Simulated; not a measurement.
**Run report: KAl3, geometry relaxation (part 1 of 2)**

The run: geometry relaxation of KAl3 (P4/mmm, 4 atoms in the cell). Method and program: DFT PBE, scalar-relativistic, plane waves, PAW, no spin polarisation.

The structure was made by swapping elements on the sites of another compound; it need not be a known phase. It belongs to a series of runs on one base structure; here: Cu -> K on all its sites, cell and atoms relaxed.

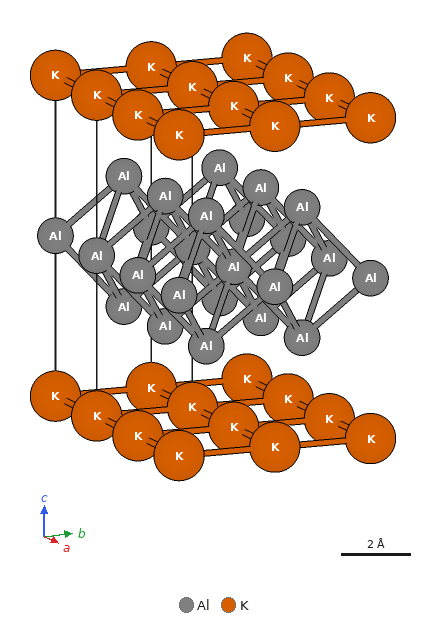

The structure as given in the input (ball-and-stick view of the cell of the calculation, repeated 3 × 2 × 1, seen slightly off an axis).

**The input**
```yaml
crystal:
  lattice:
    - [3.0382517773, 0.0, 0.0]
    - [0.0, 3.0382517773, 0.0]
    - [0.0, 0.0, 9.5584244265]
  atoms:
    - { symbol: Al, position: [0.0, 0.0, 0.5] }
    - { symbol: Al, position: [0.5, 0.5, 0.2969366689] }
    - { symbol: Al, position: [0.5, 0.5, 0.7030633311] }
    - { symbol: K, position: [0.0, 0.0, 0.0] }
basis:
  ecutwfc: 420
kpoints:
  mp_grid: { grid: [14, 14, 6] }
hamiltonian:
  xc: pbe
scf:
  occupations: { method: gaussian, width: 0.1 }
output:
  forces: true
  stress: true
  eigenvalues: true
relax:
  adjacent_minimum: "off"
  f_tol: 0.01
  max_steps: 60
  cell: { stress_tol: 0.1 }
```

Launch command:
```bash
dft run input.yaml --threads 2 --pin off --max-ram 5120MiB --backend cpu --events-out ev --progress --plain --runs-dir out
```

**The program's output**
```
Engine: dft, x86_64-unknown-linux-gnu
Pseudopotentials: kind: paw
Pseudopotential: Al, paw, valence charge 3, recommended cutoff 420 eV (normal), Al.paw
Pseudopotential: K, paw, valence charge 9, recommended cutoff 420 eV (normal), K.paw
Functional definition: PBE
  parameter kappa = 0.804
  parameter beta = 0.06672455060314922
  exchange = pbe_x(kappa = kappa, mu = beta*pi^2/3)
  correlation = pbe_c(beta = beta)
Crystal: 4 atoms, lattice volume = 88.234 Å³
Basis set: ecut = 420 eV, 1695 PW (Γ), exchange–correlation on 48×48×128 points (8 copies of the dense FFT grid, shifted against one another)
Bands: 13, of which v1, the nominal top of the filled ones, is band 9 counted from 1 (8 counted from 0)
Symmetry: 16 space group operations
Space group: P4/mmm (ITA 123), of the structure as read, at distance tolerance 4.5e-5 Å
k-points: 144 of 1176
Non-local potential: Al, projectors of the file, l = 0: 2, l = 1: 2, l = 2: 1
Non-local potential: K, projectors of the file, l = 0: 3, l = 1: 2, l = 2: 2
PAW form: soft (Blöchl's): semilocal exchange-correlation on the pseudo side does not see the compensation charge
PAW one-centre angular grid: Al, 110 points (default); XC on 64 Gauss nodes
PAW one-centre angular grid: K, 110 points (default); XC on 64 Gauss nodes
Initial density: superposition of atomic densities (neutral atoms: chi_scale 0, normalization atom), corrected by the library's trained network
Initial wavefunctions: pseudopotential atomic-orbital guess
Functional: x = pbe(κ = 0.804, μ = 0.2195149727645171), c = pbe(β = 0.06672455060314922)
SCF iter   1: F=—  HF=-3149.417023 eV  |F-HF|=—  |Δ(HF+E_count)|=         —  Δρ=1.73e-3  dr2=1.00e-2  ethr=1.77e-3  ⟨swp⟩=7.2  Hψ=12944  notcnv=0
preconditioner: auto → Kerker (q_TF=auto, 2.093 Å⁻¹)  [metal: Δε(μ)=0.004 eV  Ē_g=5.755 eV  σ=0.100 eV  W_gap=0.02  n_scr=10 (ndim 8)  ℏωp=12.5 eV  f_vac=0.000  D(μ)=1.75/eV (n_scr^D=4)]
SCF iter   2: F=—  HF=-3149.414871 eV  |F-HF|=—  |Δ(HF+E_count)|=   2.15e-3  Δρ=1.18e-3  dr2=5.30e-3  ethr=5.57e-5  ⟨swp⟩=1.0  Hψ=3026  notcnv=0
SCF iter   3: F=—  HF=-3149.413642 eV  |F-HF|=—  |Δ(HF+E_count)|=   1.23e-3  Δρ=3.14e-4  dr2=2.28e-4  ethr=2.94e-5  ⟨swp⟩=2.2  Hψ=2334  notcnv=0
SCF iter   4: F=—  HF=-3149.413601 eV  |F-HF|=—  |Δ(HF+E_count)|=   4.08e-5  Δρ=1.21e-4  dr2=2.02e-5  ethr=1.27e-6  ⟨swp⟩=2.1  Hψ=2387  notcnv=0
SCF iter   5: F=—  HF=-3149.413480 eV  |F-HF|=—  |Δ(HF+E_count)|=   1.22e-4  Δρ=2.33e-5  dr2=7.06e-7  ethr=1.12e-7  ⟨swp⟩=2.3  Hψ=3038  notcnv=0
SCF iter   6: F=-3149.413480 eV  HF=-3149.413480 eV  |F-HF|=9.21e-9  |Δ(HF+E_count)|=   6.99e-8  Δρ=4.02e-6  dr2=2.54e-8  ethr=5.56e-10  ⟨swp⟩=5.8  Hψ=9721  notcnv=0
SCF 1 converged in 6 iterations: F = -3149.413480 eV  dr2 = 2.54e-8
  greatest PAW one-centre occupation: 0.988 electrons in one spin orbital (limit 2), on the K atom at site 3 (counted from 0), in its partial waves of l = 0
relax step   1: F+E_penalty+E_count = -3149.41347977 eV  Δ(F+E_penalty+E_count) = +0.000e0 eV  max|allowed force component| = 3.150e-1 eV/Å  Δτ_max = 0.0000 Å  P = -0.157 GPa  Ω = 88.234 Å³  (6 SCF iters, dr2 threshold 1.00e-7 eV, accepted)
Crystal: 4 atoms, lattice volume = 89.106 Å³
Basis set: ecut = 420 eV, 1759 PW (Γ), exchange–correlation on 48×48×128 points (8 copies of the dense FFT grid, shifted against one another)
Initial density: handed on by an earlier stage of this run
Initial wavefunctions: those handed on with the density
iter 1 solved again at ethr=5.53e-4 eV; its pass at ethr=3.10e-3 eV (dr2=9.96e-2 eV) is discarded
SCF iter   1: F=—  HF=-3149.498185 eV  |F-HF|=—  |Δ(HF+E_count)|=         —  Δρ=3.06e-3  dr2=1.02e-1  ethr=5.53e-4  ⟨swp⟩=1.0  Hψ=13719  notcnv=0
preconditioner: auto → Kerker (q_TF=auto, 2.090 Å⁻¹)  [metal: Δε(μ)=0.004 eV  Ē_g=5.870 eV  σ=0.100 eV  W_gap=0.02  n_scr=10 (ndim 8)  ℏωp=12.4 eV  f_vac=0.000  D(μ)=0.91/eV (n_scr^D=4)]
SCF iter   2: F=—  HF=-3149.490684 eV  |F-HF|=—  |Δ(HF+E_count)|=   7.50e-3  Δρ=1.95e-3  dr2=4.34e-2  ethr=5.53e-4  ⟨swp⟩=1.0  Hψ=1872  notcnv=0
SCF iter   3: F=—  HF=-3149.485317 eV  |F-HF|=—  |Δ(HF+E_count)|=   5.37e-3  Δρ=4.29e-4  dr2=4.87e-4  ethr=2.41e-4  ⟨swp⟩=1.7  Hψ=2079  notcnv=0
SCF iter   4: F=—  HF=-3149.485223 eV  |F-HF|=—  |Δ(HF+E_count)|=   9.44e-5  Δρ=1.20e-4  dr2=2.81e-5  ethr=2.71e-6  ⟨swp⟩=1.8  Hψ=2062  notcnv=0
SCF iter   5: F=—  HF=-3149.485115 eV  |F-HF|=—  |Δ(HF+E_count)|=   1.08e-4  Δρ=3.21e-5  dr2=2.55e-6  ethr=1.56e-7  ⟨swp⟩=2.6  Hψ=2751  notcnv=0
SCF iter   6: F=-3149.485115 eV  HF=-3149.485115 eV  |F-HF|=3.84e-8  |Δ(HF+E_count)|=   1.74e-7  Δρ=7.74e-6  dr2=1.56e-7  ethr=2.22e-9  ⟨swp⟩=5.9  Hψ=9673  notcnv=0
SCF 2 converged in 6 iterations: F = -3149.485115 eV  dr2 = 1.56e-7
relax step   2: F+E_penalty+E_count = -3149.48511513 eV  Δ(F+E_penalty+E_count) = -7.164e-2 eV  max|allowed force component| = 4.422e-2 eV/Å  Δτ_max = 0.0980 Å  P = +0.492 GPa  Ω = 89.106 Å³  energy of the carried Pulay correction = -1.638e-4 eV  (6 SCF iters, dr2 threshold 4.00e-7 eV, accepted)
Crystal: 4 atoms, lattice volume = 92.310 Å³
Basis set: ecut = 420 eV, 1815 PW (Γ), exchange–correlation on 48×48×128 points (8 copies of the dense FFT grid, shifted against one another)
iter 1 solved again at ethr=3.21e-4 eV; its pass at ethr=3.10e-3 eV (dr2=5.78e-2 eV) is discarded
SCF iter   1: F=—  HF=-3149.504555 eV  |F-HF|=—  |Δ(HF+E_count)|=         —  Δρ=3.08e-3  dr2=5.80e-2  ethr=3.21e-4  ⟨swp⟩=1.0  Hψ=13699  notcnv=0
preconditioner: auto → none  [metal: Δε(μ)=0.009 eV  Ē_g=5.788 eV  σ=0.100 eV  W_gap=0.05  n_scr=8 (ndim 8)  ℏωp=12.2 eV  f_vac=0.000  D(μ)=1.78/eV (n_scr^D=4)]
SCF iter   2: F=—  HF=-3149.549570 eV  |F-HF|=—  |Δ(HF+E_count)|=   4.50e-2  Δρ=5.56e-3  dr2=4.09e-1  ethr=3.21e-4  ⟨swp⟩=2.7  Hψ=3211  notcnv=0  recentre
SCF iter   3: F=—  HF=-3149.498657 eV  |F-HF|=—  |Δ(HF+E_count)|=   5.09e-2  Δρ=1.61e-3  dr2=4.33e-3  ethr=3.21e-4  ⟨swp⟩=2.3  Hψ=3476  notcnv=0  defer=7
SCF iter   4: F=—  HF=-3149.498782 eV  |F-HF|=—  |Δ(HF+E_count)|=   1.26e-4  Δρ=2.64e-4  dr2=2.22e-4  ethr=2.41e-5  ⟨swp⟩=1.7  Hψ=2153  notcnv=0  defer=7
SCF iter   5: F=—  HF=-3149.498675 eV  |F-HF|=—  |Δ(HF+E_count)|=   1.08e-4  Δρ=1.29e-4  dr2=4.10e-5  ethr=1.24e-6  ⟨swp⟩=1.9  Hψ=2280  notcnv=0  defer=8
SCF iter   6: F=—  HF=-3149.498664 eV  |F-HF|=—  |Δ(HF+E_count)|=   1.02e-5  Δρ=2.40e-5  dr2=1.07e-6  ethr=2.28e-7  ⟨swp⟩=2.0  Hψ=2523  notcnv=0  defer=8
SCF iter   7: F=-3149.498664 eV  HF=-3149.498664 eV  |F-HF|=5.20e-9  |Δ(HF+E_count)|=   7.25e-8  Δρ=4.70e-6  dr2=2.38e-8  ethr=2.22e-9  ⟨swp⟩=5.7  Hψ=9579  notcnv=0
SCF 3 converged in 7 iterations: F = -3149.498664 eV  dr2 = 2.38e-8
relax step   3: F+E_penalty+E_count = -3149.49866424 eV  Δ(F+E_penalty+E_count) = -1.355e-2 eV  max|allowed force component| = 9.206e-2 eV/Å  Δτ_max = 0.0770 Å  P = +0.325 GPa  Ω = 92.310 Å³  energy of the carried Pulay correction = -7.518e-4 eV  (7 SCF iters, dr2 threshold 4.00e-7 eV, accepted)
Crystal: 4 atoms, lattice volume = 93.476 Å³
Basis set: ecut = 420 eV, 1861 PW (Γ), exchange–correlation on 48×48×128 points (8 copies of the dense FFT grid, shifted against one another)
iter 1 solved again at ethr=1.39e-5 eV; its pass at ethr=3.10e-3 eV (dr2=2.51e-3 eV) is discarded
SCF iter   1: F=—  HF=-3149.508621 eV  |F-HF|=—  |Δ(HF+E_count)|=         —  Δρ=8.74e-4  dr2=2.46e-3  ethr=1.39e-5  ⟨swp⟩=1.9  Hψ=13088  notcnv=0
preconditioner: auto → Kerker (q_TF=auto, 2.073 Å⁻¹)  [metal: Δε(μ)=0.009 eV  Ē_g=5.714 eV  σ=0.100 eV  W_gap=0.05  n_scr=16 (ndim 8)  ℏωp=12.1 eV  f_vac=0.000  D(μ)=1.52/eV (n_scr^D=4)]
SCF iter   2: F=—  HF=-3149.508451 eV  |F-HF|=—  |Δ(HF+E_count)|=   1.70e-4  Δρ=5.56e-4  dr2=1.02e-3  ethr=1.37e-5  ⟨swp⟩=1.0  Hψ=1872  notcnv=0
SCF iter   3: F=—  HF=-3149.508344 eV  |F-HF|=—  |Δ(HF+E_count)|=   1.07e-4  Δρ=6.68e-5  dr2=7.34e-6  ethr=5.65e-6  ⟨swp⟩=1.8  Hψ=2079  notcnv=0
SCF iter   4: F=—  HF=-3149.508335 eV  |F-HF|=—  |Δ(HF+E_count)|=   9.20e-6  Δρ=1.70e-5  dr2=8.26e-7  ethr=4.08e-8  ⟨swp⟩=2.4  Hψ=2681  notcnv=0
SCF iter   5: F=-3149.508335 eV  HF=-3149.508335 eV  |F-HF|=7.21e-9  |Δ(HF+E_count)|=   3.48e-8  Δρ=5.24e-6  dr2=3.62e-8  ethr=2.22e-9  ⟨swp⟩=5.3  Hψ=8783  notcnv=0
SCF 4 converged in 5 iterations: F = -3149.508335 eV  dr2 = 3.62e-8
relax step   4: F+E_penalty+E_count = -3149.50833531 eV  Δ(F+E_penalty+E_count) = -9.671e-3 eV  max|allowed force component| = 5.287e-2 eV/Å  Δτ_max = 0.0033 Å  P = -0.124 GPa  Ω = 93.476 Å³  energy of the carried Pulay correction = -9.606e-4 eV  (5 SCF iters, dr2 threshold 4.00e-7 eV, accepted)
Crystal: 4 atoms, lattice volume = 95.869 Å³
Basis set: ecut = 420 eV, 1869 PW (Γ), exchange–correlation on 48×48×128 points (8 copies of the dense FFT grid, shifted against one another)
iter 1 solved again at ethr=2.94e-4 eV; its pass at ethr=3.10e-3 eV (dr2=5.28e-2 eV) is discarded
SCF iter   1: F=—  HF=-3149.524528 eV  |F-HF|=—  |Δ(HF+E_count)|=         —  Δρ=3.17e-3  dr2=5.30e-2  ethr=2.94e-4  ⟨swp⟩=1.0  Hψ=14215  notcnv=0
preconditioner: auto → Kerker (q_TF=auto, 2.065 Å⁻¹)  [metal: Δε(μ)=0.032 eV  Ē_g=9.836 eV  σ=0.100 eV  W_gap=0.18  n_scr=16 (ndim 8)  ℏωp=15.2 eV  f_vac=0.000  D(μ)=2.40/eV (n_scr^D=16)]
SCF iter   2: F=—  HF=-3149.520424 eV  |F-HF|=—  |Δ(HF+E_count)|=   4.10e-3  Δρ=1.91e-3  dr2=1.84e-2  ethr=2.94e-4  ⟨swp⟩=1.0  Hψ=1872  notcnv=0
SCF iter   3: F=—  HF=-3149.518292 eV  |F-HF|=—  |Δ(HF+E_count)|=   2.13e-3  Δρ=3.21e-4  dr2=2.56e-4  ethr=1.02e-4  ⟨swp⟩=1.6  Hψ=2037  notcnv=0
SCF iter   4: F=—  HF=-3149.518358 eV  |F-HF|=—  |Δ(HF+E_count)|=   6.65e-5  Δρ=7.20e-5  dr2=2.99e-5  ethr=1.42e-6  ⟨swp⟩=2.3  Hψ=2425  notcnv=0
SCF iter   5: F=—  HF=-3149.518355 eV  |F-HF|=—  |Δ(HF+E_count)|=   3.39e-6  Δρ=3.11e-5  dr2=1.54e-6  ethr=1.66e-7  ⟨swp⟩=1.9  Hψ=2131  notcnv=0
SCF iter   6: F=-3149.518355 eV  HF=-3149.518355 eV  |F-HF|=5.14e-9  |Δ(HF+E_count)|=   1.09e-7  Δρ=5.75e-6  dr2=4.82e-8  ethr=2.22e-9  ⟨swp⟩=5.9  Hψ=9963  notcnv=0
SCF 5 converged in 6 iterations: F = -3149.518355 eV  dr2 = 4.82e-8
relax step   5: F+E_penalty+E_count = -3149.51835495 eV  Δ(F+E_penalty+E_count) = -1.002e-2 eV  max|allowed force component| = 1.983e-1 eV/Å  Δτ_max = 0.0389 Å  P = -0.607 GPa  Ω = 95.869 Å³  energy of the carried Pulay correction = -1.381e-3 eV  (6 SCF iters, dr2 threshold 4.00e-7 eV, accepted)
Crystal: 4 atoms, lattice volume = 95.846 Å³
Basis set: ecut = 420 eV, 1871 PW (Γ), exchange–correlation on 48×48×128 points (8 copies of the dense FFT grid, shifted against one another)
iter 1 solved again at ethr=2.96e-4 eV; its pass at ethr=3.10e-3 eV (dr2=5.33e-2 eV) is discarded
SCF iter   1: F=—  HF=-3149.521249 eV  |F-HF|=—  |Δ(HF+E_count)|=         —  Δρ=3.74e-3  dr2=5.41e-2  ethr=2.96e-4  ⟨swp⟩=1.0  Hψ=14187  notcnv=0
preconditioner: auto → Kerker (q_TF=auto, 2.065 Å⁻¹)  [metal: Δε(μ)=0.035 eV  Ē_g=9.810 eV  σ=0.100 eV  W_gap=0.19  n_scr=16 (ndim 8)  ℏωp=15.2 eV  f_vac=0.000  D(μ)=2.41/eV (n_scr^D=16)]
SCF iter   2: F=—  HF=-3149.514453 eV  |F-HF|=—  |Δ(HF+E_count)|=   6.80e-3  Δρ=2.27e-3  dr2=2.07e-2  ethr=2.96e-4  ⟨swp⟩=1.0  Hψ=1872  notcnv=0
SCF iter   3: F=—  HF=-3149.510685 eV  |F-HF|=—  |Δ(HF+E_count)|=   3.77e-3  Δρ=3.32e-4  dr2=4.08e-4  ethr=1.15e-4  ⟨swp⟩=2.0  Hψ=2223  notcnv=0
SCF iter   4: F=—  HF=-3149.510627 eV  |F-HF|=—  |Δ(HF+E_count)|=   5.81e-5  Δρ=9.69e-5  dr2=4.11e-5  ethr=2.27e-6  ⟨swp⟩=2.2  Hψ=2380  notcnv=0
SCF iter   5: F=—  HF=-3149.510729 eV  |F-HF|=—  |Δ(HF+E_count)|=   1.02e-4  Δρ=2.70e-5  dr2=9.06e-7  ethr=2.28e-7  ⟨swp⟩=2.2  Hψ=2375  notcnv=0
SCF iter   6: F=-3149.510729 eV  HF=-3149.510729 eV  |F-HF|=7.39e-9  |Δ(HF+E_count)|=   2.22e-7  Δρ=7.68e-6  dr2=8.24e-8  ethr=2.22e-9  ⟨swp⟩=5.8  Hψ=9836  notcnv=0
SCF 6 converged in 6 iterations: F = -3149.510729 eV  dr2 = 8.24e-8
relax step   6: F+E_penalty+E_count = -3149.51072929 eV  Δ(F+E_penalty+E_count) = +7.626e-3 eV  max|allowed force component| = 1.573e-1 eV/Å  Δτ_max = 0.0785 Å  P = +0.439 GPa  Ω = 95.846 Å³  energy of the carried Pulay correction = -1.377e-3 eV  (6 SCF iters, dr2 threshold 4.00e-7 eV, rejected (line search))
Crystal: 4 atoms, lattice volume = 96.071 Å³
Basis set: ecut = 420 eV, 1863 PW (Γ), exchange–correlation on 48×48×128 points (8 copies of the dense FFT grid, shifted against one another)
iter 1 solved again at ethr=1.90e-5 eV; its pass at ethr=3.10e-3 eV (dr2=3.42e-3 eV) is discarded
SCF iter   1: F=—  HF=-3149.536695 eV  |F-HF|=—  |Δ(HF+E_count)|=         —  Δρ=1.40e-3  dr2=3.54e-3  ethr=1.90e-5  ⟨swp⟩=2.3  Hψ=14361  notcnv=0
preconditioner: auto → Kerker (q_TF=auto, 2.064 Å⁻¹)  [metal: Δε(μ)=0.003 eV  Ē_g=9.873 eV  σ=0.100 eV  W_gap=0.01  n_scr=16 (ndim 8)  ℏωp=15.2 eV  f_vac=0.000  D(μ)=2.23/eV (n_scr^D=16)]
SCF iter   2: F=—  HF=-3149.536167 eV  |F-HF|=—  |Δ(HF+E_count)|=   5.27e-4  Δρ=8.57e-4  dr2=1.32e-3  ethr=1.90e-5  ⟨swp⟩=1.0  Hψ=1872  notcnv=0
SCF iter   3: F=—  HF=-3149.535888 eV  |F-HF|=—  |Δ(HF+E_count)|=   2.79e-4  Δρ=7.82e-5  dr2=1.41e-5  ethr=7.33e-6  ⟨swp⟩=2.1  Hψ=2420  notcnv=0
SCF iter   4: F=—  HF=-3149.535984 eV  |F-HF|=—  |Δ(HF+E_count)|=   9.54e-5  Δρ=2.42e-5  dr2=2.06e-6  ethr=7.83e-8  ⟨swp⟩=2.1  Hψ=2415  notcnv=0
SCF iter   5: F=—  HF=-3149.535983 eV  |F-HF|=—  |Δ(HF+E_count)|=   4.85e-7  Δρ=6.20e-6  dr2=8.87e-8  ethr=1.15e-8  ⟨swp⟩=2.8  Hψ=2933  notcnv=0
SCF iter   6: F=—  HF=-3149.535983 eV  |F-HF|=—  |Δ(HF+E_count)|=   9.19e-9  Δρ=1.59e-6  dr2=3.51e-9  ethr=4.93e-10  ⟨swp⟩=2.2  Hψ=2324  notcnv=0
SCF iter   7: F=—  HF=-3149.535983 eV  |F-HF|=—  |Δ(HF+E_count)|=  4.66e-10  Δρ=3.53e-7  dr2=2.13e-10  ethr=1.95e-11  ⟨swp⟩=2.9  Hψ=3097  notcnv=0
SCF iter   8: F=-3149.535983 eV  HF=-3149.535983 eV  |F-HF|=3.64e-12  |Δ(HF+E_count)|=  1.91e-11  Δρ=7.65e-8  dr2=1.52e-11  ethr=1.00e-12  ⟨swp⟩=4.1  Hψ=5867  notcnv=0
SCF 7 converged in 8 iterations: F = -3149.535983 eV  dr2 = 1.52e-11
relax step   7: F+E_penalty+E_count = -3149.53598311 eV  Δ(F+E_penalty+E_count) = -1.763e-2 eV  max|allowed force component| = 5.961e-2 eV/Å  Δτ_max = 0.0714 Å  P = +0.059 GPa  Ω = 96.071 Å³  energy of the carried Pulay correction = -1.416e-3 eV  (8 SCF iters, accepted)
Crystal: 4 atoms, lattice volume = 95.852 Å³
iter 1 solved again at ethr=3.06e-6 eV; its pass at ethr=3.10e-3 eV (dr2=5.51e-4 eV) is discarded
SCF iter   1: F=—  HF=-3149.536768 eV  |F-HF|=—  |Δ(HF+E_count)|=         —  Δρ=4.41e-4  dr2=5.90e-4  ethr=3.06e-6  ⟨swp⟩=2.2  Hψ=13123  notcnv=0
preconditioner: auto → Kerker (q_TF=auto, 2.065 Å⁻¹)  [metal: Δε(μ)=0.007 eV  Ē_g=9.873 eV  σ=0.100 eV  W_gap=0.04  n_scr=16 (ndim 8)  ℏωp=15.2 eV  f_vac=0.000  D(μ)=2.13/eV (n_scr^D=16)]
SCF iter   2: F=—  HF=-3149.536696 eV  |F-HF|=—  |Δ(HF+E_count)|=   7.15e-5  Δρ=2.73e-4  dr2=2.53e-4  ethr=3.06e-6  ⟨swp⟩=1.0  Hψ=1872  notcnv=0
SCF iter   3: F=—  HF=-3149.536646 eV  |F-HF|=—  |Δ(HF+E_count)|=   5.07e-5  Δρ=3.88e-5  dr2=1.10e-5  ethr=1.40e-6  ⟨swp⟩=1.9  Hψ=2178  notcnv=0
SCF iter   4: F=—  HF=-3149.536748 eV  |F-HF|=—  |Δ(HF+E_count)|=   1.03e-4  Δρ=1.75e-5  dr2=5.04e-7  ethr=6.10e-8  ⟨swp⟩=2.0  Hψ=2200  notcnv=0
SCF iter   5: F=-3149.536748 eV  HF=-3149.536748 eV  |F-HF|=3.09e-9  |Δ(HF+E_count)|=   6.90e-8  Δρ=3.50e-6  dr2=2.08e-8  ethr=1.23e-9  ⟨swp⟩=5.0  Hψ=8450  notcnv=0
SCF 8 converged in 5 iterations: F = -3149.536748 eV  dr2 = 2.08e-8
relax step   8: F+E_penalty+E_count = -3149.53674813 eV  Δ(F+E_penalty+E_count) = -7.650e-4 eV  max|allowed force component| = 2.512e-2 eV/Å  Δτ_max = 0.0146 Å  P = -0.023 GPa  Ω = 95.852 Å³  energy of the carried Pulay correction = -1.378e-3 eV  (5 SCF iters, dr2 threshold 2.22e-7 eV, accepted)
Crystal: 4 atoms, lattice volume = 95.988 Å³
iter 1 solved again at ethr=3.80e-7 eV; its pass at ethr=3.10e-3 eV (dr2=6.84e-5 eV) is discarded
SCF iter   1: F=—  HF=-3149.536749 eV  |F-HF|=—  |Δ(HF+E_count)|=         —  Δρ=1.79e-4  dr2=7.49e-5  ethr=3.80e-7  ⟨swp⟩=2.1  Hψ=12934  notcnv=0
preconditioner: auto → Kerker (q_TF=auto, 2.064 Å⁻¹)  [metal: Δε(μ)=0.021 eV  Ē_g=9.868 eV  σ=0.100 eV  W_gap=0.12  n_scr=16 (ndim 8)  ℏωp=15.2 eV  f_vac=0.000  D(μ)=2.13/eV (n_scr^D=16)]
SCF iter   2: F=—  HF=-3149.536840 eV  |F-HF|=—  |Δ(HF+E_count)|=   9.07e-5  Δρ=1.11e-4  dr2=3.24e-5  ethr=3.80e-7  ⟨swp⟩=1.0  Hψ=1872  notcnv=0
SCF iter   3: F=—  HF=-3149.536834 eV  |F-HF|=—  |Δ(HF+E_count)|=   5.67e-6  Δρ=1.44e-5  dr2=1.48e-6  ethr=1.80e-7  ⟨swp⟩=2.0  Hψ=2260  notcnv=0
SCF iter   4: F=—  HF=-3149.536834 eV  |F-HF|=—  |Δ(HF+E_count)|=   3.38e-7  Δρ=6.78e-6  dr2=7.98e-8  ethr=8.22e-9  ⟨swp⟩=1.8  Hψ=2112  notcnv=0
SCF iter   5: F=-3149.536834 eV  HF=-3149.536834 eV  |F-HF|=1.71e-9  |Δ(HF+E_count)|=   1.07e-8  Δρ=1.45e-6  dr2=4.09e-9  ethr=2.19e-10  ⟨swp⟩=4.1  Hψ=6010  notcnv=0
SCF 9 converged in 5 iterations: F = -3149.536834 eV  dr2 = 4.09e-9
relax step   9: F+E_penalty+E_count = -3149.53683399 eV  Δ(F+E_penalty+E_count) = -8.586e-5 eV  max|allowed force component| = 9.762e-3 eV/Å  Δτ_max = 0.0060 Å  P = -0.007 GPa  Ω = 95.988 Å³  energy of the carried Pulay correction = -1.401e-3 eV  (5 SCF iters, dr2 threshold 3.94e-8 eV, accepted)
Basis set: ecut = 420 eV, 1863 PW (Γ), exchange–correlation on 48×48×120 points (8 copies of the dense FFT grid, shifted against one another)
Initial wavefunctions: pseudopotential atomic-orbital guess (no wavefunctions were taken with the density)
iter 1 solved again at ethr=1.18e-7 eV; its pass at ethr=3.10e-3 eV (dr2=2.13e-5 eV) is discarded
```

Timing: the PBE cell relaxation behind this (4 atoms in its input) took 40 s (wall time) on 2 threads of AMD EPYC 7R43 (Zen 3), with a peak memory of 0.53 GiB. The host was shared with other jobs. The program was a development build.
